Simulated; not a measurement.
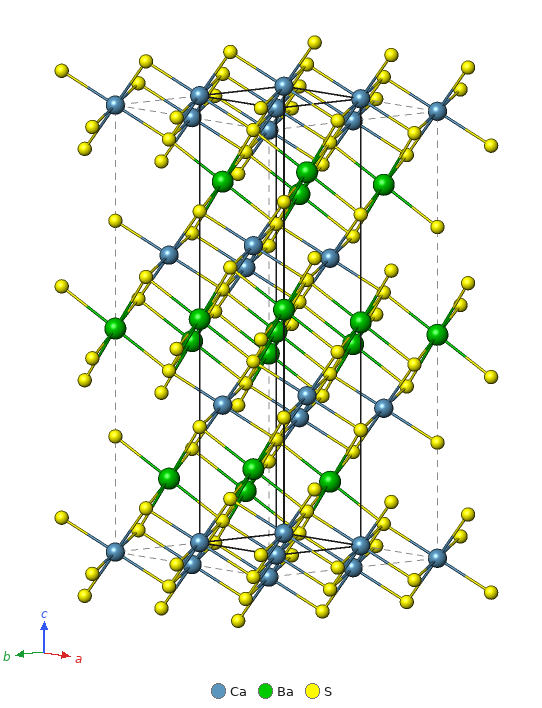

A ball-and-stick rendering, viewed from a general direction. Shown are 2×2×1 repeats of the conventional unit cell, one of them outlined in solid lines. Some neighbours outside the box are added. Cell: a = 4.285 Å, b = 4.285 Å, c = 21.129 Å, α = 90.00°, β = 90.00°, γ = 120.00°.

What is this?

The structure is one of BaCaS₂. Space group R-3m (No. 166), lattice rhombohedral (trigonal R). It adopts the structure known as α-NaFeO₂ type. It has 12 atoms to the cell (3 Ba, 3 Ca, 6 S). Around each Ca lie six S in an octahedral arrangement at about 2.9 Å. Ba bonds to six S in an octahedral arrangement at about 3.1 Å. S sits among three Ba and three Ca in a distorted octahedral arrangement (about 3.1 Å to Ba, 2.9 Å to Ca). The bonds build a three-dimensional framework.

The initial geometry was a structure listed in the Materials Project, with elements exchanged, so it need not be a known form of the compound. The geometry was optimised with DFT PBE, scalar-relativistic, plane waves, PAW.

Time and hardware: the PBE cell relaxation behind this (4 atoms in its input) took 7.8 s (wall time) on 8 threads of Arm Neoverse V1, with a peak memory of 0.62 GiB. The host was shared, and the program was a development build.
